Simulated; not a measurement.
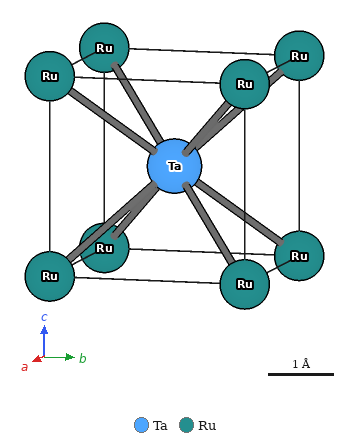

The structure (ball-and-stick view of the cell of the calculation, seen slightly off an axis).

**Single-point calculation of TaRu**

- system: TaRu (Pm-3m, 2 atoms in the cell)
- method: DFT, PBEsol, all-electron LAPW, Dirac equation with spin-orbit coupling; levels and slopes on a fine mesh

The structure derives from an entry of the Crystallography Open Database. It belongs to a series of runs on one base structure; here: spin-orbit coupling on.

### The input
```yaml
crystal:
  lattice:
    - [3.14016957121, 0.0, 0.0]
    - [0.0, 3.14016957121, 0.0]
    - [0.0, 0.0, 3.14016957121]
  atoms:
    - { symbol: Ta, position: [0.5, 0.5, 0.5] }
    - { symbol: Ru, position: [0.0, 0.0, 0.0] }
kpoints:
  mp_grid: { grid: [10, 10, 10] }
scf:
  occupations: { method: fermi_dirac, width: 0.05 }
hamiltonian:
  xc: pbesol
  pseudopotentials: { kind: all_electron, lapw: { basis_error: 0.001 } }
magnetization:
  noncollinear: true
  spin_orbit: true
output:
  forces: true
  stress: true
  eigenvalues: true
  eigenstates:
    nscf_kmesh: { grid: [14, 14, 14] }
    de_dk: true
    e_range: [-14, 14]
checkpoint:
  write: ck
  write_wavefunctions: false
```

Machine: 1 thread of Intel Xeon (Sapphire Rapids), 64 GiB of memory available, shared host.

Command:
```bash
dft run input.yaml --threads 1 --pin off --max-ram 3072MiB --backend cpu --events-out ev --progress --plain --runs-dir out
```

### Output
```
LAPW: plane waves up to 8.588 Å⁻¹, error target 1.0e-3 eV per atom; Dirac's equation on spinors; Ru in spheres of 1.325 Å, 26 of its electrons in bands; Ta in spheres of 1.395 Å, 43 of its electrons in bands (how accurate: hamiltonian.pseudopotentials.lapw.basis_error, Limitations)
Engine: dft, x86_64-unknown-linux-gnu
Pseudopotentials: kind: all_electron
Pseudopotential: Ta, LAPW, valence charge 43, lapw/all_electron/dirac/gaussian/Ta, Dirac's equation, gaussian nucleus
Pseudopotential: Ru, LAPW, valence charge 26, lapw/all_electron/dirac/gaussian/Ru, Dirac's equation, gaussian nucleus
Functional definition: PBEsol
  exchange = pbesol_x
  correlation = pbesol_c
non-collinear run that drives no moment, with spin-orbit: no starting moment large enough to seed its density (crystal.atoms[].spin), no starting occupations that ask for one, no magnetisation constraint and no magnetic field, so the semilocal B_xc is pinned to zero
Crystal: 2 atoms, lattice volume = 30.964 Å³
Basis set: ecut = 281.0065996876043 eV, 341 PW (Γ), exchange–correlation at level 2
Bands: 84, of which v1, the nominal top of the filled ones, is band 69 counted from 1 (68 counted from 0)
Symmetry: 48 space group operations + 48 with time reversal
Magnetic group: BNS 221.93 (UNI 1595), of the structure as read, at distance tolerance 3.1e-5 Å
k-points: 56 of 1000
Non-local potential: Ta, projectors of the file, none
Non-local potential: Ru, projectors of the file, none
Initial density: superposition of atomic densities (chi_scale 0.1, normalization cell, long waves kept (reshape's long-wave potential 0.00 eV rms))
Initial wavefunctions: plane waves of lowest kinetic energy (no species holds an atomic orbital)
Functional: x = pbesol(κ = 0.804, μ = 0.12345679012345678), c = pbesol(β = 0.046)
iter 1 solved again at ethr=2.29e-3 eV; its pass at ethr=1.00e-1 eV (dr2=1.58e0 eV) is discarded
SCF iter   1: F=—  HF=-548281.163204 eV  |F-HF|=—  |Δ(HF+E_count)|=         —  Δρ=6.62e-2  dr2=1.58e0  dr2_m=0.00e0 (ungated)  ethr=2.29e-3  |M|=0.00e0 ∫|m|=0.00e0 μB  β_m=0.30  ⟨swp⟩=2.0  Hψ=28474  notcnv=0
preconditioner: auto → Kerker (q_TF=auto, 3.118 Å⁻¹)  [metal: Δε(μ)=0.038 eV  Ē_g=19.587 eV  σ=0.050 eV  W_gap=0.18  n_scr=18 (ndim 8)  ℏωp=37.2 eV  f_vac=0.000  D(μ)=2.53/eV (n_scr^D=26)]
spin=Noncollinear: Kerker preconditioning applied to the charge; magnetization (m_x, m_y, m_z) channels mix plain (no charge-response kernel on spin).
SCF iter   2: F=—  HF=-548280.420252 eV  |F-HF|=—  |Δ(HF+E_count)|=   7.43e-1  Δρ=4.51e-2  dr2=1.10e0  dr2_m=0.00e0 (ungated)  ethr=2.29e-3  |M|=0.00e0 ∫|m|=0.00e0 μB  β_m=0.25  ⟨swp⟩=2.2  Hψ=13803  notcnv=0
SCF iter   3: F=—  HF=-548280.137590 eV  |F-HF|=—  |Δ(HF+E_count)|=   2.83e-1  Δρ=2.18e-2  dr2=1.20e-1  dr2_m=0.00e0 (ungated)  ethr=1.59e-3  |M|=0.00e0 ∫|m|=0.00e0 μB  β_m=0.46  ⟨swp⟩=2.0  Hψ=13519  notcnv=0
SCF iter   4: F=—  HF=-548280.044551 eV  |F-HF|=—  |Δ(HF+E_count)|=         —  Δρ=8.43e-3  dr2=2.48e-2  dr2_m=0.00e0 (ungated)  ethr=1.74e-4  |M|=0.00e0 ∫|m|=0.00e0 μB  β_m=0.45  ⟨swp⟩=2.0  Hψ=14571  notcnv=0
the basis was enlarged: its passes take 1.7 MiB over the memory plan, 1 of 1 planned eigensolver slots
SCF iter   5: F=—  HF=-548280.040951 eV  |F-HF|=—  |Δ(HF+E_count)|=   3.60e-3  Δρ=5.62e-3  dr2=9.61e-3  dr2_m=0.00e0 (ungated)  ethr=3.60e-5  |M|=0.00e0 ∫|m|=0.00e0 μB  β_m=0.73  ⟨swp⟩=2.0  Hψ=13866  notcnv=0
SCF iter   6: F=—  HF=-548280.041720 eV  |F-HF|=—  |Δ(HF+E_count)|=   7.69e-4  Δρ=2.50e-3  dr2=2.72e-3  dr2_m=0.00e0 (ungated)  ethr=1.39e-5  |M|=0.00e0 ∫|m|=0.00e0 μB  β_m=0.76  ⟨swp⟩=2.0  Hψ=13790  notcnv=0
SCF iter   7: F=—  HF=-548280.041586 eV  |F-HF|=—  |Δ(HF+E_count)|=   1.34e-4  Δρ=1.01e-3  dr2=5.18e-4  dr2_m=0.00e0 (ungated)  ethr=3.95e-6  |M|=0.00e0 ∫|m|=0.00e0 μB  β_m=0.85  ⟨swp⟩=2.0  Hψ=13864  notcnv=0
iter 8 solved again at ethr=2.18e-8 eV; its pass at ethr=7.51e-7 eV (dr2=1.50e-5 eV) is discarded
SCF iter   8: F=—  HF=-548280.041519 eV  |F-HF|=—  |Δ(HF+E_count)|=   6.66e-5  Δρ=2.21e-4  dr2=1.50e-5  dr2_m=0.00e0 (ungated)  ethr=2.18e-8  |M|=0.00e0 ∫|m|=0.00e0 μB  β_m=0.93  ⟨swp⟩=2.0  Hψ=23476  notcnv=0
SCF iter   9: F=—  HF=-548280.041517 eV  |F-HF|=—  |Δ(HF+E_count)|=   2.31e-6  Δρ=1.58e-4  dr2=1.40e-5  dr2_m=0.00e0 (ungated)  ethr=2.18e-8  |M|=0.00e0 ∫|m|=0.00e0 μB  β_m=0.85  ⟨swp⟩=2.0  Hψ=13866  notcnv=0
SCF iter  10: F=—  HF=-548280.041515 eV  |F-HF|=—  |Δ(HF+E_count)|=   1.72e-6  Δρ=9.53e-5  dr2=5.13e-6  dr2_m=0.00e0 (ungated)  ethr=2.03e-8  |M|=0.00e0 ∫|m|=0.00e0 μB  β_m=0.50  ⟨swp⟩=2.0  Hψ=13866  notcnv=0
SCF iter  11: F=—  HF=-548280.041514 eV  |F-HF|=—  |Δ(HF+E_count)|=   9.94e-7  Δρ=2.73e-5  dr2=4.47e-7  dr2_m=0.00e0 (ungated)  ethr=7.44e-9  |M|=0.00e0 ∫|m|=0.00e0 μB  β_m=0.49  ⟨swp⟩=2.0  Hψ=13866  notcnv=0
SCF iter  12: F=—  HF=-548280.041514 eV  |F-HF|=—  |Δ(HF+E_count)|=   8.17e-8  Δρ=4.70e-6  dr2=1.07e-8  dr2_m=0.00e0 (ungated)  ethr=6.48e-10  |M|=0.00e0 ∫|m|=0.00e0 μB  β_m=0.64  ⟨swp⟩=2.0  Hψ=13866  notcnv=0
SCF iter  13: F=—  HF=-548280.041514 eV  |F-HF|=—  |Δ(HF+E_count)|=  6.98e-10  Δρ=1.53e-6  dr2=7.13e-10  dr2_m=0.00e0 (ungated)  ethr=2.31e-11 (applied; sched 1.55e-11)  |M|=0.00e0 ∫|m|=0.00e0 μB  β_m=0.75  ⟨swp⟩=2.0  Hψ=13866  notcnv=0
SCF iter  14: F=—  HF=-548280.041514 eV  |F-HF|=—  |Δ(HF+E_count)|=  5.82e-10  Δρ=5.73e-7  dr2=1.51e-10  dr2_m=0.00e0 (ungated)  ethr=2.31e-11 (applied; sched 1.03e-12)  |M|=0.00e0 ∫|m|=0.00e0 μB  β_m=0.61  ⟨swp⟩=2.0  Hψ=13866  notcnv=0
SCF iter  15: F=—  HF=-548280.041514 eV  |F-HF|=—  |Δ(HF+E_count)|=    0.00e0  Δρ=2.40e-7  dr2=2.42e-11  dr2_m=0.00e0 (ungated)  ethr=2.31e-11 (applied; sched 1.00e-12)  |M|=0.00e0 ∫|m|=0.00e0 μB  β_m=0.80  ⟨swp⟩=2.0  Hψ=13866  notcnv=0
SCF iter  16: F=-548280.041514 eV  HF=-548280.041514 eV  |F-HF|=1.16e-10  |Δ(HF+E_count)|=    0.00e0  Δρ=8.31e-8  dr2=3.34e-12  dr2_m=0.00e0 (ungated)  ethr=2.31e-11 (applied; sched 1.00e-12)  |M|=0.00e0 ∫|m|=0.00e0 μB  ⟨swp⟩=2.0  Hψ=13866  notcnv=0
SCF 1 converged in 16 iterations: F = -548280.041514 eV  dr2 = 3.34e-12
```

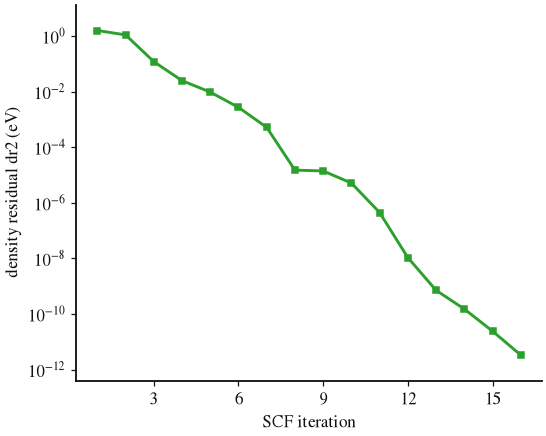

Convergence of the self-consistent field: density residual dr2 against the SCF iteration. The residual falls at every step.

```
NSCF: frozen V_eff on 120 k-points
SCF converged after 16 iterations
Magnetization: |M| = 0.0000 μB,  M = (+0.0000, +0.0000, +0.0000) μB
Absolute magnetization: 0.0000 μB (∫|m|)
  site 0: m = (+0.0000, +0.0000, +0.0000) μB, |m| = 0.0000 μB  (R = 1.39 Å)
  site 1: m = (+0.0000, +0.0000, +0.0000) μB, |m| = 0.0000 μB  (R = 1.32 Å)
Free energy (F): -548280.041514 eV
Harris-Foulkes:  -548280.041514 eV  (|F-HF|=1.16e-10)
Internal energy: -548280.017417 eV  (E = F + TS)
E sigma→0 (E₀):  -548280.029466 eV
Entropy (-TS):   -0.024097 eV (-12.049 meV/atom)
Fermi energy:    26.614970 eV
--- Per-component energies (eV) ---
  E_band       = -6511.302944
  E_kinetic    = 605124.123749
  E_xc         = -12095.930050
  E_electrostatic = -1141308.211117  (all electrons and nuclei)
  E_smearing   = -0.024097  (= −TS)
  E_closure    = 0.000000  (closes the sum)
  E_atoms      = -548258.682824  (free atoms, spherical and without spin; not in F)
  Σ components = -548280.041514   (vs F -548280.041514, Δ=0.00e0)
  Basis errors (estimates in eV, not in F): energy 2.5e-4 per atom: plane waves 2.2e-4 (1.1e-4 summed), levels above the bands 3.6e-90, relativity 9.0e-8, radial functions 3.5e-5, core shells 1.4e-6; eigenvalues (radial functions only) 3.5e-6; not estimated: angular momenta, meshes, grids; target (lapw.basis_error) 1.0e-3; muffin-tin radii Ru 1.325 Å, Ta 1.395 Å
--- Forces (eV/Å), atoms counted from 1 ---
  atom   1  Ta     0.00000000    -0.00000000     0.00000000
  atom   2  Ru    -0.00000000     0.00000000     0.00000000
  max |Σ_I F_I| component: 9.47e-28 eV/Å
--- Stress (GPa, compression-positive) ---
        0.040605       0.000000       0.000000
        0.000000       0.040605       0.000000
        0.000000       0.000000       0.040605
  P = ⅓ Tr σ = 0.0406 GPa (0.406 kbar)
--- Band table (eV; the first three rows and the last of 56) ---
  k-point 0: bands = ["-414.1475", "-414.1475", "-351.1433", "-351.1433", "-351.1433", "-351.1433", "-245.9304", "-245.9304", "-245.9304", "-245.9304", "-241.6101", "-241.6101", "-241.6101", "-241.6101", "-241.5877", "-241.5877", "-197.3447", "-197.3447", "-197.3447", "-197.3447", "-185.7711", "-185.7711", "-185.7711", "-185.7711", "-185.7664", "-185.7664", "-46.5316", "-46.5316", "-41.7609", "-41.7609", "-18.9033", "-18.9033", "-15.4878", "-15.4878", "-15.4878", "-15.4878", "-14.5950", "-14.5950", "-5.7930", "-5.7930", "-5.7930", "-5.7930", "5.3532", "5.3532", "5.3535", "5.3535", "5.3535", "5.3535", "7.3322", "7.3322", "7.3322", "7.3322", "7.3357", "7.3357", "7.3375", "7.3375", "17.5722", "17.5722", "20.4249", "20.4249", "20.4249", "20.4249", "24.0442", "24.0442", "24.0442", "24.0442", "24.2956", "24.2956", "27.6575", "27.6575", "27.6575", "27.6575", "30.7252", "30.7252", "30.7252", "30.7252", "31.2364", "31.2364", "33.6593", "33.6593", "35.2947", "35.2947", "35.2947", "35.2947"]
  k-point 1: bands = ["-414.1475", "-414.1475", "-351.1433", "-351.1433", "-351.1433", "-351.1433", "-245.9304", "-245.9304", "-245.9304", "-245.9304", "-241.6101", "-241.6101", "-241.6101", "-241.6101", "-241.5877", "-241.5877", "-197.3447", "-197.3447", "-197.3447", "-197.3447", "-185.7711", "-185.7711", "-185.7711", "-185.7711", "-185.7664", "-185.7664", "-46.5306", "-46.5306", "-41.7600", "-41.7600", "-18.9042", "-18.9042", "-15.4946", "-15.4946", "-15.4856", "-15.4856", "-14.6029", "-14.6029", "-5.8246", "-5.8246", "-5.7931", "-5.7931", "5.3532", "5.3532", "5.3532", "5.3532", "5.3532", "5.3532", "7.3317", "7.3317", "7.3324", "7.3324", "7.3356", "7.3356", "7.3369", "7.3369", "17.8026", "17.8026", "20.5399", "20.5399", "20.6033", "20.6033", "24.0209", "24.0209", "24.0813", "24.0813", "24.3169", "24.3169", "27.3844", "27.3844", "27.7516", "27.7516", "29.9111", "29.9111", "30.2349", "30.2349", "30.8277", "30.8277", "33.8061", "33.8061", "35.5167", "35.5167", "36.2623", "36.2623"]
  k-point 2: bands = ["-414.1475", "-414.1475", "-351.1433", "-351.1433", "-351.1433", "-351.1433", "-245.9304", "-245.9304", "-245.9304", "-245.9304", "-241.6101", "-241.6101", "-241.6101", "-241.6101", "-241.5877", "-241.5877", "-197.3447", "-197.3447", "-197.3447", "-197.3447", "-185.7711", "-185.7711", "-185.7711", "-185.7711", "-185.7664", "-185.7664", "-46.5278", "-46.5278", "-41.7574", "-41.7574", "-18.9067", "-18.9067", "-15.5123", "-15.5123", "-15.4797", "-15.4797", "-14.6236", "-14.6236", "-5.9059", "-5.9059", "-5.7934", "-5.7934", "5.3525", "5.3525", "5.3526", "5.3526", "5.3530", "5.3530", "7.3302", "7.3302", "7.3315", "7.3315", "7.3355", "7.3355", "7.3367", "7.3367", "18.4579", "18.4579", "20.8787", "20.8787", "21.0755", "21.0755", "23.9742", "23.9742", "24.1210", "24.1210", "24.4619", "24.4619", "26.6569", "26.6569", "27.9683", "27.9683", "28.6021", "28.6021", "29.0057", "29.0057", "30.3205", "30.3205", "32.6439", "32.6439", "37.2863", "37.2863", "38.2465", "38.2465"]
  k-point 55: bands = ["-414.1475", "-414.1475", "-351.1433", "-351.1433", "-351.1433", "-351.1433", "-245.9304", "-245.9304", "-245.9304", "-245.9304", "-241.6101", "-241.6101", "-241.6101", "-241.6101", "-241.5877", "-241.5877", "-197.3447", "-197.3447", "-197.3447", "-197.3447", "-185.7711", "-185.7711", "-185.7711", "-185.7711", "-185.7664", "-185.7664", "-46.5043", "-46.5043", "-41.7192", "-41.7192", "-18.9678", "-18.9678", "-15.5851", "-15.5851", "-15.5851", "-15.5851", "-14.7828", "-14.7828", "-6.1797", "-6.1797", "-6.1797", "-6.1797", "5.3508", "5.3508", "5.3508", "5.3508", "5.3566", "5.3566", "7.3246", "7.3246", "7.3356", "7.3356", "7.3379", "7.3379", "7.3379", "7.3379", "22.3605", "22.3605", "22.8861", "22.8861", "22.8861", "22.8861", "23.4967", "23.4967", "23.5432", "23.5432", "23.5432", "23.5432", "26.3311", "26.3311", "26.3311", "26.3311", "31.1003", "31.1003", "31.1003", "31.1003", "33.8148", "33.8148", "34.6454", "34.6454", "35.4816", "35.4816", "36.6895", "36.6895"]
--- Fermi surface from the table of eigenstates, both spin states counted (twice the sheets' area in a run without spin) ---
  How far the three rows differ hints at the mesh's error and does not bound it.
  reading                E - E_F (eV)   area (Å⁻²)  resistivity times mean free path along x, y, z (Ω·m²), under one mean free path over the surface
  by tetrahedra                0.0278       61.257  4.9907e-16  4.9907e-16  4.9907e-16
  by the states' slopes        0.0017       53.315  5.7341e-16  5.7341e-16  5.7341e-16
  on every second point        0.0417       54.735  5.5854e-16  5.5854e-16  5.5854e-16
```

### Results in brief

```json
{"quantity": "outcome", "value": "converged"}
{"quantity": "space group (tolerance 0.01 Å)", "value": "Pm-3m (221)"}
{"quantity": "electrons in bands (core shells apart)", "value": "69"}
{"quantity": "free energy", "value": "−548280.0415 eV"}
{"quantity": "Fermi energy", "value": "26.615 eV"}
{"quantity": "net moment of the cell", "value": "0.00 μB"}
{"quantity": "integrated absolute moment", "value": "0.00 μB"}
{"quantity": "pressure", "value": "0.04 GPa"}
{"quantity": "largest force (length of the vector)", "value": "under 0.001 eV/Å"}
{"quantity": "wall time", "value": "6.2 min"}
{"quantity": "peak memory", "value": "0.87 GiB"}
```
